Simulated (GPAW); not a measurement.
# Cost against accuracy in the optics of CdI2

Aim: to see which settings the spectrum of CdI2 depends on, and what each costs. The cell comes from an older database entry, whose edges can differ from later determinations, mostly by under a per cent.

Main program and level: GPAW 26.7.0; DFT, PBE, plane-wave PAW (GPAW data sets), scalar-relativistic, RPA, optical limit.

### Step 1. The starting structure

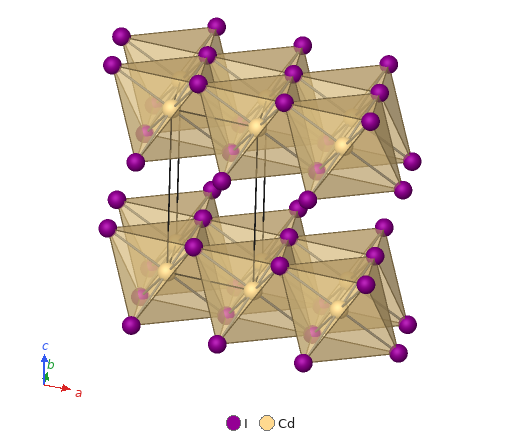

The starting structure, seen slightly off an axis (iodine purple, cadmium orange). 2×1×1 cells are drawn. Some periodic images of atoms are drawn too.

### Step 2. Ground state

The self-consistent density comes first; it also tells whether there is a gap, which decides the occupations and the need for a Drude term.

This step: DFT, PBE, plane-wave PAW (GPAW data sets), scalar-relativistic, ground state (GPAW 26.7.0).

gs.py

```python
from ase import Atoms
from ase.dft.bandgap import bandgap
from gpaw import GPAW, PW, FermiDirac

atoms = Atoms(['I', 'I', 'Cd'],
              cell=[[4.244000000022, 0.000000000000, 0.000000000000],
                    [-2.122000000011, 3.675411813681, 0.000000000000],
                    [0.000000000000, 0.000000000000, 6.859000000000]],
              scaled_positions=[[0.666666666667, 0.333333333333, 0.750800000000],
                                [0.333333333333, 0.666666666667, 0.249200000000],
                                [0.000000000000, 0.000000000000, 0.000000000000]],
              pbc=[True, True, True])
atoms.calc = GPAW(mode=PW(500), xc='PBE', kpts={'size': (6, 6, 4), 'gamma': True},
                  occupations=FermiDirac(0.05), maxiter=150, txt='gs.txt')
print('energy (eV)', atoms.get_potential_energy())
print('Fermi level (eV)', atoms.calc.get_fermi_level())
print('valence electrons', atoms.calc.get_number_of_electrons())
print('gap (eV)', bandgap(atoms.calc, output=None)[0])
print('direct gap (eV)', bandgap(atoms.calc, direct=True, output=None)[0])
atoms.calc.write('gs.gpw')
```

Launch:

```
$ OMP_NUM_THREADS=1 python gs.py
```

Numbers of over 12 decimals in the logs are rounded to 6 here.

The program printed:

```text
__  _  _
 | _ |_)|_||  |
 |__||  | ||/\| - 26.7.0

Versions:
  Python: 3.12.14
  ASE:    3.29.0
  Numpy:  2.5.5
  Scipy:  1.18.1
  Libxc:  7.0.0

Input parameters:
  mode=PW(ecut=500.0),
  kpts=MonkhorstPack(size=(6, 6, 4), gamma=True),
  maxiter=150,
  occupations=Occupations(name='fermi-dirac', width=0.05, fixmagmom=False),
  xc=XC(name='PBE')

Diagonalizing LCAO Hamiltonian
Converting LCAO to pw mode

             I
[...]
|         15 |         9.255 |     0.000 |
|         16 |         9.255 |     0.000 |

Gap: 2.404 eV
Transition (v -> c):
  (s=0, k=2, n=12, [0.00, 0.00, 0.50]) -> (s=0, k=23, n=13, [0.50, 0.50, 0.50])
Direct/indirect transitions are different
Direct gap: 2.638 eV
Transition at: (s=0, k=0, n=12, [0.00, 0.00, 0.00])

--- standard output ---
energy (eV) -5.638120
Fermi level (eV) 4.261320
valence electrons 26.0
gap (eV) 2.404470
direct gap (eV) 2.637856
[key lines of the parts left out:]
Converged in 8 steps
Free energy:      -5.638120
dipole moment: (-6.938787, -12.018332, -22.428436)  # |e|*Ang
```

Elapsed: 14 s, on 1 thread of Arm Neoverse V2, shared host; peak memory 0.18 GiB.

This step gave:

```
energy                 : -5.638 eV
Fermi energy           : 4.261 eV
gap on the k-mesh      : 2.404 eV
direct gap on the mesh : 2.638 eV
electrons              : 26
```

There is a gap, 2.40 eV on this mesh (points off the mesh can give less), so no carriers' term is needed.

### Step 3. Bands for the response

At the fixed density, many empty bands are solved on the mesh of the response, since the spectrum sums over them.

This step: DFT, PBE, plane-wave PAW (GPAW data sets), scalar-relativistic, bands at fixed density (GPAW 26.7.0).

nscf.py

```python
from ase.dft.bandgap import bandgap
from gpaw import GPAW, FermiDirac

calc = GPAW('gs.gpw').fixed_density(kpts={'size': (9, 9, 5), 'gamma': True}, nbands=69, convergence={'bands': 63},
                                    occupations=FermiDirac(0.001), txt='nscf.txt')
print('gap (eV)', bandgap(calc, output=None)[0])
print('direct gap (eV)', bandgap(calc, direct=True, output=None)[0])
print('top band over the Fermi level (eV)', min(calc.get_eigenvalues(kpt=k)[62] for k in range(len(calc.get_ibz_k_points()))) - calc.get_fermi_level())
calc.write('full.gpw', mode='all')
```

Launch:

```
$ OMP_NUM_THREADS=1 python nscf.py
```

The program printed:

```text
Diagonalizing LCAO Hamiltonian
Converting LCAO to pw mode
convergence criteria:
- Maximum integral of absolute [eigenst]ate change: 4e-08 eV^2 / valence electron
maximum number of iterations: 150

SCF iterations
|iter     |      energy | eigst |  dens |
|iter:   1||             | +3.78 |       |
|iter:   2||             | +2.49 |       |
|iter:   3||             | +1.38 |       |
[...]
|iter:  19||             | -7.11 |       |
|iter:  20||             | -7.38 |       |
|iter:  21||             | -7.59c|       |
SCF steps: 21
  __  _  _
 | _ |_)|_||  |
 |__||  | ||/\| - 26.7.0

Versions:
  Python: 3.12.14
  ASE:    3.29.0
  Numpy:  2.5.5
  Scipy:  1.18.1
  Libxc:  7.0.0

Input parameters:
  mode=PW(ecut=500.0),
  convergence={'bands': 63},
  gpts=array([24, 24, 36]),
  kpts=MonkhorstPack(size=(9, 9, 5), gamma=True),
  maxiter=150,
  nbands=69,
  occupations=Occupations(name='fermi-dirac', width=0.001, fixmagmom=False),
  parallel={},
  xc=XC(name='PBE')

--- standard output ---
gap (eV) 2.364864
direct gap (eV) 2.637856
top band over the Fermi level (eV) 29.774311
```

Wall time 4.3 min (1 thread); peak memory 0.35 GiB.

Read-outs, printed or worked out from the files:

| Item | Value |
| --- | --- |
| gap on the k-mesh | 2.365 eV |

### Step 4. Dielectric function, RPA

Local fields let the induced charge screen the field inside the cell, which as a rule lowers ε, most along directions where the density is uneven.

This step: DFT, PBE, plane-wave PAW (GPAW data sets), scalar-relativistic, RPA, optical limit (GPAW 26.7.0).

df.py

```python
from gpaw.response.df import DielectricFunction

df = DielectricFunction('full.gpw', frequencies={'type': 'nonlinear', 'domega0': 0.03, 'omega2': 8},
                        ecut=60,
                        eta=0.1,
                        nbands=63,
                        txt='df.txt')
for direction in ['x', 'z']:
    df.get_dielectric_function(xc='RPA', direction=direction, filename=f'df_{direction}.csv')
```

Launch:

```
$ OMP_NUM_THREADS=1 python df.py
```

The program printed:

```text
Using integrator: PointIntegrator
NonLinearFrequencyDescriptor(from 0.000 to 45.857 eV, 454 points)
Nonperiodic BCs:  [False False False]
Using integrator: PointIntegrator
NonLinearFrequencyDescriptor(from 0.000 to 45.857 eV, 454 points)
Nonperiodic BCs:  [False False False]

Calculating chi0 body with:
    Ground state adapter containing:
    Number of spins: 1
    Number of kpoints: 405
    Number of irreducible kpoints: 50
    Number of completely occupied states: 13
    Number of partially occupied states: 13

    Linear response parametrization:
    q_c: [0.0, 0.0, 0.0]
[...]
Calculating chi0 optical extensions with:
    Ground state adapter containing:
    Number of spins: 1
    Number of kpoints: 405
    Number of irreducible kpoints: 50
    Number of completely occupied states: 13
    Number of partially occupied states: 13

    Linear response parametrization:
    Number of frequency points: 454
    Planewave cutoff: 60.0
    Number of bands: 63
    Number of planewaves: 111
    Broadening (eta): 0.1
Integrating chi0 head and wings.

Symmetries of q_c:
    Direct symmetries (Uq -> q): 12
    Indirect symmetries (TUq -> q): 0
In total 12 allowed symmetries.

50 groups of equivalent kpoints. 87.654321% reduction.

Integral kind: spectral function wings
```

Wall time 29 s (1 thread); peak memory 0.51 GiB.

Numbers from this step:

```
electronic dielectric constant ε∞, mean over x, y and z (by symmetry where fewer were run) : 4.888
main peak of Im epsilon, first axis                                                        : 5.882 eV
centre of weight of the strongest loss peak in the window                                  : 16.56 eV
```

The Im ε has structure finer than the step of the table below, so its rows give means over 2 eV, whole bins alone (the curve runs from 0 to 21.9 eV). Peaks (eV: height): E ∥ x 4.0: 6.68, 4.6: 6.66, 5.2: 7.56, 5.9: 9.04; E ∥ z 3.1: 3.61, 6.0: 6.82, 7.8: 4.85, 8.7: 5.26.

Values under the direct gap are tails of Lorentzian lines. Table of Im ε by photon energy; means over each step:

```csv
photon energy (eV),E ∥ x,E ∥ z
2,0.295,0.369
4,4.60,2.06
6,6.07,4.52
8,3.59,4.33
10,2.02,2.93
12,1.23,1.29
14,0.900,0.935
16,0.566,0.626
18,0.478,0.460
20,0.401,0.401
```

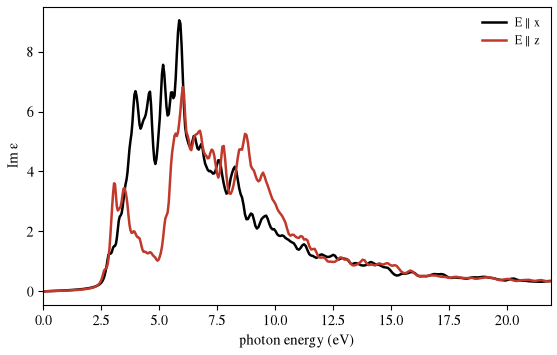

Im ε against photon energy.

### Step 5. ALDA kernel

ALDA on top of RPA lets exchange and correlation respond too.

This step: DFT, PBE, plane-wave PAW (GPAW data sets), scalar-relativistic, linear-response TDDFT with the ALDA kernel, optical limit (GPAW 26.7.0).

df.py, as its differences from that of step 4:

```diff
@@ -8,2 +8,2 @@
 for direction in ['x', 'z']:
-    df.get_dielectric_function(xc='RPA', direction=direction, filename=f'df_{direction}.csv')
+    df.get_dielectric_function(xc='ALDA', direction=direction, filename=f'df_{direction}.csv')
```

Launch:

```
$ OMP_NUM_THREADS=1 python df.py
```

The program printed:

```text
Using integrator: PointIntegrator
NonLinearFrequencyDescriptor(from 0.000 to 45.857 eV, 454 points)
Nonperiodic BCs:  [False False False]
Using integrator: PointIntegrator
NonLinearFrequencyDescriptor(from 0.000 to 45.857 eV, 454 points)
Nonperiodic BCs:  [False False False]

Calculating chi0 body with:
    Ground state adapter containing:
    Number of spins: 1
    Number of kpoints: 405
    Number of irreducible kpoints: 50
    Number of completely occupied states: 13
    Number of partially occupied states: 13

    Linear response parametrization:
    q_c: [0.0, 0.0, 0.0]
[...]
Calculating chi0 optical extensions with:
    Ground state adapter containing:
    Number of spins: 1
    Number of kpoints: 405
    Number of irreducible kpoints: 50
    Number of completely occupied states: 13
    Number of partially occupied states: 13

    Linear response parametrization:
    Number of frequency points: 454
    Planewave cutoff: 60.0
    Number of bands: 63
    Number of planewaves: 111
    Broadening (eta): 0.1
Integrating chi0 head and wings.

Symmetries of q_c:
    Direct symmetries (Uq -> q): 12
    Indirect symmetries (TUq -> q): 0
In total 12 allowed symmetries.

50 groups of equivalent kpoints. 87.654321% reduction.

Integral kind: spectral function wings
```

Run time: 39 s. Hardware: 1 thread; peak memory 1.3 GiB.

This step gave:

```
electronic dielectric constant ε∞, mean over x, y and z (by symmetry where fewer were run) : 5.198
main peak of Im epsilon, first axis                                                        : 5.843 eV
centre of weight of the strongest loss peak in the window                                  : 16.86 eV
```

The Im ε, E ∥ x has structure finer than the step of the table below, so its rows give means over 2 eV, whole bins alone (the curve runs from 0 to 21.9 eV). Peaks (eV: height): base run 4.0: 6.68, 4.6: 6.66, 5.2: 7.56, 5.9: 9.04; ALDA kernel 4.0: 7.80, 5.2: 8.46, 5.9: 9.49.

The runs together, line E ∥ x. Table of Im ε, E ∥ x by photon energy; means over each step:

```csv
photon energy (eV),base run,ALDA kernel
2,0.295,0.327
4,4.60,5.23
6,6.07,6.44
8,3.59,3.70
10,2.02,2.09
12,1.23,1.24
14,0.900,0.898
16,0.566,0.561
18,0.478,0.464
20,0.401,0.383
```

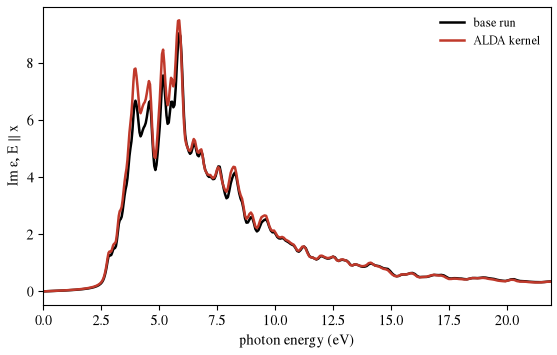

Im ε, E ∥ x against photon energy.

ε∞ goes from 4.89 to 5.20, the main peak goes from 5.88 to 5.84 eV and the centre of weight of the strongest loss peak goes from 16.6 to 16.9 eV, at about the same cost with the bands' step included (this step alone took 39 s, against 29 s).

### Step 6. Summary of results

```yaml
electronic_dielectric_constant_eps_infinity_mean_over_x_y_and_z_by_symmetry_where_fewer_were_run_rpa: 4.89
main_peak_of_im_epsilon_first_axis: 5.88 eV
centre_of_weight_of_the_strongest_loss_peak_in_the_window_first_axis: 16.6 eV
```

In words: ε∞ moves in “ALDA kernel” (+6 %). On the mesh the gap is 2.36 eV and the least direct gap 2.64 eV, so on this mesh the band edges lie at different points. In the base spectrum excitons and phonon-assisted transitions are missing; PBE gaps are as a rule too small, which pulls the onset down and ε∞ up. Spin-orbit coupling is left out although heavy atoms are present. The sum runs over mesh points, so small or evenly spaced maxima can still be ripples of the mesh. In this version of GPAW the matrix elements of the optical limit are incomplete, which can lower ε − 1 by up to a tenth where first-row anions or d states rule, and shift it by more in d metals.

[Machine, clock and banner lines and Python warnings are left out of the logs.]

[Logs are printed without paths, hosts, clocks, repeated set-up lines and the standing remarks that a program may print on its own settings, such as how far it seeks lower states.]

[Hosts, paths, dates, database ids (printed as entryN), source tags and the programs' standing remarks are cut or masked in the printed files.]
